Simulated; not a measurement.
# Phonons of Ca₃SnO under compression and expansion

Ca₃SnO in the cubic space group Pm3̄m; a = 4.774 Å. Phonons computed with PBEsol in the unnamed code at this volume V and at 0.97 and 1.03 V.

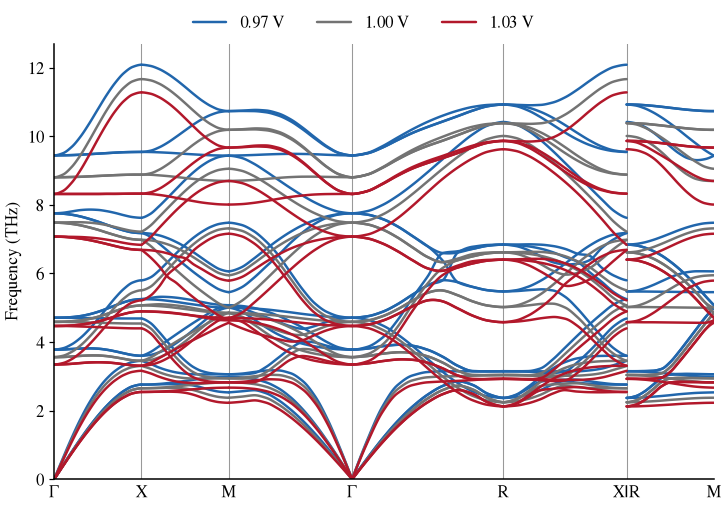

From 97 to 103 % of the volume the highest frequency goes from 12.09 THz to 11.28 THz. Every branch softens as the crystal expands.

Wall times in the study that this comes from, which may hold more runs than are used here (unnamed code, PBEsol, Ca3SnO, 5 atoms, cutoff 420 eV), all on 4 threads of Arm Neoverse V1, shared host:

| run | k-mesh | q-mesh | runs | wall time |
| --- | --- | --- | --- | --- |
| SCF | 4×4×4 | – | 1 | 1 s |
| cell relaxation | 8×8×8 | – | 2 | 4.8 to 13 s each |
| DFPT phonons | 8×8×8 | – | 1 | 54 s |
| DFPT phonons | 8×8×8 | 2×2×2 | 3 | 3.7 to 4.6 min each |
| SCF | 8×8×8 | – | 2 | 2.1 to 2.5 s each |
